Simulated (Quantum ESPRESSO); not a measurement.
# Holding the magnetic moment of AgCrS₂

AgCrS₂ in the trigonal space group R3m, with a = 3.497 Å and c = 20.481 Å. The total spin moment was held at a series of values (the cell holds 4 atoms), calculated in Quantum ESPRESSO with the LDA+U functional (a plane-wave cutoff of 544 eV and 8 × 8 × 8 k-points), with U = 2.1 eV on Cr d. The second plot shows the slope dE/dM, which is the magnetic field needed to hold each moment (1 meV/μB is 17.3 T). Energies count from the state without a moment.

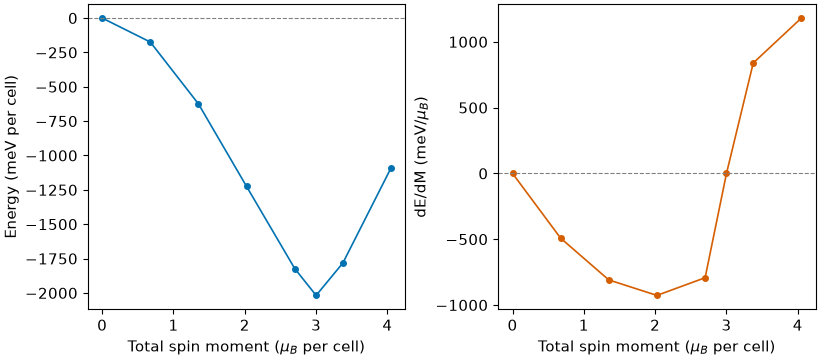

The curve falls from the start: without spin the crystal is unstable towards a moment. A run with a free moment settles at 3.00 μB per cell, where the slope vanishes. The lowest point of the curve is 2020 meV below the state without spin. Holding 4.05 μB would take about 20000 T, far more than any laboratory magnet gives. Antiferromagnetic orders need runs of their own, so this doesn't tell whether one of them lies lower.

Measured cost of this study's runs, whether or not they are used above (Quantum ESPRESSO's pw.x, SCF, LDA+U, spin-polarised, CrAgS2, 4 atoms, k-mesh 8×8×8, cutoff 544.2 eV): 8 runs, 7.5 to 12 min each, on 2 MPI ranks of Arm Neoverse V1, shared host.

[This study's Quantum ESPRESSO runs used version 7.5.]
